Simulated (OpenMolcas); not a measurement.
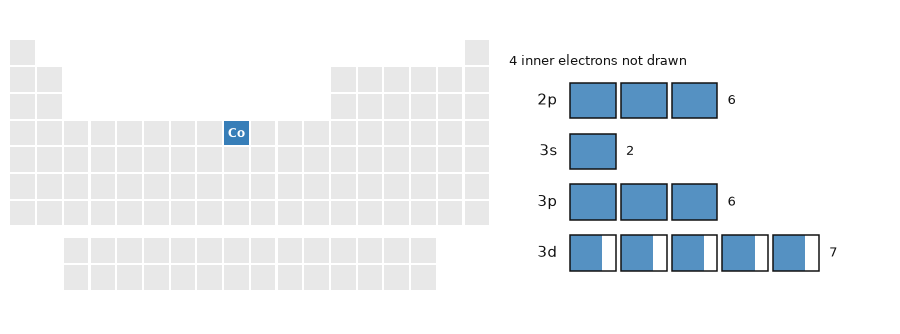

Fig. 1: Left, the place of cobalt in the periodic table; right, the outer shells of the leading configuration of the lowest level: a box for each of the 2l + 1 orbitals, shaded by the share of the shell that is filled, with the electron count at the right.

## Multiconfigurational calculation for Co²⁺ (part 1 of 2)

- system: Co²⁺, among 8 point charges of −1.04 e at 1.84 Å, cube (Oh), whose field is part of the energies.
- method: state-averaged CASSCF, active space 7 electrons in the shell 3d, basis ANO-RCC-VDZP, DKH2 scalar Hamiltonian, spin-orbit coupling by RASSI with atomic mean-field integrals (OpenMolcas)

## The input
```
&GATEWAY
Coord
1

Co 0.0 0.0 0.0
Basis=ANO-RCC-VDZP
Group=XYZ
NoMove
AngMom=0.0 0.0 0.0
AMFI
XField
4 Angstrom 0
1.062324 1.062324 1.062324 -1.040000
1.062324 1.062324 -1.062324 -1.040000
1.062324 -1.062324 1.062324 -1.040000
1.062324 -1.062324 -1.062324 -1.040000
&SEWARD
&RASSCF
FileOrb=start.orb
Symmetry=1
Spin=4
nActEl=7 0 0
Inactive=3 6
Ras2=5 0
CIRoot=10 10 1
SDav=10
CIMx=300
Iter=120 100
PrWF=0.3
OrbListing=Nothing
MaxOrb=0
>>> COPY $Project.JobIph JOB001
&RASSCF
FileOrb=start.orb
Symmetry=1
Spin=2
nActEl=7 0 0
Inactive=3 6
Ras2=5 0
CIRoot=40 40 1
SDav=40
CIMx=300
Iter=120 100
PrWF=0.3
OrbListing=Nothing
MaxOrb=0
>>> COPY $Project.JobIph JOB002
&RASSI
NrOfJobIphs=2 10 40
1 2 3 4 5 6 7 8 9 10
1 2 3 4 5 6 7 8 9 10 11 12 13 14 15 16 17 18 19 20 21 22 23 24 25 26 27
28 29 30 31 32 33 34 35 36 37 38 39 40
IphNames
JOB001
JOB002
EJob
SpinOrbit
DIPRint=1.0
SOCoupling=1000.0
Subsets=2
Property=9
'ANGMOM' 1 'ANGMOM' 2 'ANGMOM' 3 'MLTPL  1' 1 'MLTPL  1' 2 'MLTPL  1' 3
'AMFI' 1 'AMFI' 2 'AMFI' 3
SOProperty=3
'ANGMOM' 1 'ANGMOM' 2 'ANGMOM' 3
```

The file start.orb holds starting orbitals from an earlier step. A driver script formed the levels outside the program, from RASSI's spin-orbit matrix and the active-space energies, averaged over the components of each term or state.

Hardware: 1 thread of Arm Neoverse V1, 24 GiB of memory available, shared host.

Command:
```bash
OMP_NUM_THREADS=1 MOLCAS_MEM=1689 MOLCAS_PROJECT=a pymolcas a.inp > a.log  # once for each step of the input, in one work folder
```

## Log (extracts)
```
--- SEWARD ---
Basis set label: CO.ANO-RCC...5S4P2D1F.

      Electronic valence basis set:
      ------------------
      Associated Effective Charge  27.000000 au
      Associated Actual Charge     27.000000 au
      Nuclear Model: Point charge

      Shell  nPrim  nBasis  Cartesian Spherical Contaminant
         s      21       5        X
         p      15       4        X
         d      10       2                 X
         f       6       1                 X
                  Relativistic Douglas-Kroll-Hess integrals:
                    - DKH order of Hamiltonian: 2
                    - DKH order of Properties : 0
                  Atomic mean-field integrals
--- RASSCF ---
Wave function specifications:
      -----------------------------

      Number of closed shell electrons          18
      Number of electrons in active shells       7
      Max number of holes in RAS1 space          0
      Max nr of electrons in RAS3 space          0
      Number of inactive orbitals                9
      Number of active orbitals                  5
      Number of secondary orbitals              20
      Spin quantum number                      1.5
      State symmetry                             1
Orbital specifications:
      -----------------------

      Symmetry species                           1   2
                                                ag  au
      Frozen orbitals                            0   0
      Inactive orbitals                          3   6
      Active orbitals                            5   0
      RAS1 orbitals                              0   0
      RAS2 orbitals                              5   0
      RAS3 orbitals                              0   0
      Secondary orbitals                         7  13
      Deleted orbitals                           0   0
      Number of basis functions                 15  19
      Number of CSFs                            10
      Number of root(s) required                10
      Iter CI   SX   CI       RASSCF       Energy    max ROT     max BLB   max BLB  Level Ln srch  Step   QN
          iter iter root      energy       change     param      element    value   shift minimum  type update
 Nr of preliminary CI iterations:   1
      Total energies have been shifted. Add                -1000.00 au
        1   1    6    0  -395.72393385    0.00E+00  -6.81E-02    5  12 1  2.23E-01*  0.58   0.00    SX    NO
        2   1    6    0  -395.76555091   -4.16E-02*  2.71E-02    6  12 2  1.60E-01*  0.79   0.00    SX    NO
        3   1    5    0  -395.77524881   -9.70E-03* -1.30E-02    6  12 2 -4.94E-02*  0.70   0.00    SX    NO
        4   1    5    0  -395.77691607   -1.67E-03*  6.12E-03    4  10 2  2.86E-02*  0.74   0.00    SX    NO
        5   1    5    0  -395.77729324   -3.77E-04* -1.86E-03    5  11 2 -1.17E-02*  0.72   0.70    QN   YES
        6   1    4    0  -395.77739000   -9.68E-05*  2.95E-04    5  12 1  9.24E-04*  0.73   1.03    QN   YES
        7   1    4    0  -395.77739190   -1.90E-06* -2.35E-04    6  13 1 -5.28E-04*  0.73   1.80    LS   YES
        8   1    4    0  -395.77739237   -4.65E-07* -7.59E-05    6  13 1 -2.69E-04*  0.73   1.00    QN   YES
        9   1    3    0  -395.77739243   -6.61E-08* -1.13E-05    8  15 1 -3.09E-05   0.73   1.10    QN   YES
       10   1    3    0  -395.77739243   -1.38E-09  -1.72E-06    6  12 2 -1.16E-05   0.73   1.19    QN   YES
      Convergence after 10 iterations
       11   1    3    0  -395.77739243   -8.16E-11  -1.72E-06    5  11 2 -1.59E-06   0.73   1.19    QN   YES
      Natural orbitals and occupation numbers for root  1
      sym 1:   1.000000   1.000000   2.000000   2.000000   1.000000
      Natural orbitals and occupation numbers for root  2
      sym 1:   1.125739   1.000000   1.125739   1.874261   1.874261
      Natural orbitals and occupation numbers for root  3
      sym 1:   1.824264   1.175736   1.824264   1.175736   1.000000
::    RASSCF root number  1 Total energy:  -1395.82220214
::    RASSCF root number  2 Total energy:  -1395.80593175
::    RASSCF root number  3 Total energy:  -1395.80593175
::    RASSCF root number  4 Total energy:  -1395.80593175
::    RASSCF root number  5 Total energy:  -1395.79331103
::    RASSCF root number  6 Total energy:  -1395.79331103
::    RASSCF root number  7 Total energy:  -1395.79331103
::    RASSCF root number  8 Total energy:  -1395.71799795
::    RASSCF root number  9 Total energy:  -1395.71799795
::    RASSCF root number 10 Total energy:  -1395.71799795
--- RASSCF ---
Wave function specifications:
      -----------------------------

      Number of closed shell electrons          18
      Number of electrons in active shells       7
      Max number of holes in RAS1 space          0
      Max nr of electrons in RAS3 space          0
      Number of inactive orbitals                9
      Number of active orbitals                  5
      Number of secondary orbitals              20
      Spin quantum number                      0.5
      State symmetry                             1
Orbital specifications:
      -----------------------

      Symmetry species                           1   2
                                                ag  au
      Frozen orbitals                            0   0
      Inactive orbitals                          3   6
      Active orbitals                            5   0
      RAS1 orbitals                              0   0
      RAS2 orbitals                              5   0
      RAS3 orbitals                              0   0
      Secondary orbitals                         7  13
      Deleted orbitals                           0   0
      Number of basis functions                 15  19
      Number of CSFs                            40
      Number of root(s) required                40
      Iter CI   SX   CI       RASSCF       Energy    max ROT     max BLB   max BLB  Level Ln srch  Step   QN
          iter iter root      energy       change     param      element    value   shift minimum  type update
 Nr of preliminary CI iterations:   1
      Total energies have been shifted. Add                -1000.00 au
        1   1    3    0  -395.65630321    0.00E+00  -4.78E-03    6  13 1 -1.51E-02*  0.72   0.00    SX    NO
        2   1    5    0  -395.65661246   -3.09E-04*  1.13E-03    6  10 2 -1.27E-02*  0.71   0.00    SX    NO
        3   1    5    0  -395.65665849   -4.60E-05* -8.53E-04    6  13 1 -2.69E-03*  0.72   0.00    SX    NO
        4   1    5    0  -395.65666676   -8.27E-06* -3.12E-04    6  10 2 -2.16E-03*  0.71   0.00    SX    NO
        5   1    4    0  -395.65666839   -1.63E-06* -1.15E-04    6  10 2  6.83E-04*  0.71   0.69    QN   YES
        6   1    3    0  -395.65666883   -4.35E-07*  1.04E-05    6  10 2 -5.13E-05   0.71   1.03    QN   YES
        7   1    3    0  -395.65666883   -4.39E-09  -3.63E-06    6  10 2 -1.93E-05   0.71   1.37    QN   YES
      Convergence after  7 iterations
        8   1    3    0  -395.65666883   -4.03E-10  -3.63E-06    6  13 1  1.79E-06   0.71   1.37    QN   YES
      Natural orbitals and occupation numbers for root  1
      sym 1:   1.857856   1.049044   1.849653   1.081486   1.161961
      Natural orbitals and occupation numbers for root  2
      sym 1:   1.033033   1.849653   1.857856   1.113508   1.145950
      Natural orbitals and occupation numbers for root  3
      sym 1:   1.700463   1.117518   1.827785   1.210229   1.144005
::    RASSCF root number  1 Total energy:  -1395.72696587
::    RASSCF root number  2 Total energy:  -1395.72696587
::    RASSCF root number  3 Total energy:  -1395.72460587
::    RASSCF root number  4 Total energy:  -1395.72460587
::    RASSCF root number  5 Total energy:  -1395.72460587
::    RASSCF root number  6 Total energy:  -1395.72071155
::    RASSCF root number  7 Total energy:  -1395.71795686
::    RASSCF root number  8 Total energy:  -1395.71795686
::    RASSCF root number  9 Total energy:  -1395.71795686
::    RASSCF root number 10 Total energy:  -1395.69778433
::    RASSCF root number 11 Total energy:  -1395.69778433
::    RASSCF root number 12 Total energy:  -1395.69778433
::    RASSCF root number 13 Total energy:  -1395.69628935
::    RASSCF root number 14 Total energy:  -1395.69628935
::    RASSCF root number 15 Total energy:  -1395.69628935
::    RASSCF root number 16 Total energy:  -1395.68851485
::    RASSCF root number 17 Total energy:  -1395.68851485
::    RASSCF root number 18 Total energy:  -1395.68662577
::    RASSCF root number 19 Total energy:  -1395.68662577
::    RASSCF root number 20 Total energy:  -1395.68662577
::    RASSCF root number 21 Total energy:  -1395.68327776
::    RASSCF root number 22 Total energy:  -1395.68327776
::    RASSCF root number 23 Total energy:  -1395.68327776
::    RASSCF root number 24 Total energy:  -1395.67797404
::    RASSCF root number 25 Total energy:  -1395.67797404
::    RASSCF root number 26 Total energy:  -1395.67797404
::    RASSCF root number 27 Total energy:  -1395.66909250
::    RASSCF root number 28 Total energy:  -1395.66909250
::    RASSCF root number 29 Total energy:  -1395.60974807
::    RASSCF root number 30 Total energy:  -1395.60788948
```

(Continued in part 2.) Outcome of the run: converged.

Cost: the OpenMolcas run behind this took 11 s (wall time) on one thread of Arm Neoverse V1. The machine was shared with other jobs, which can slow a run.
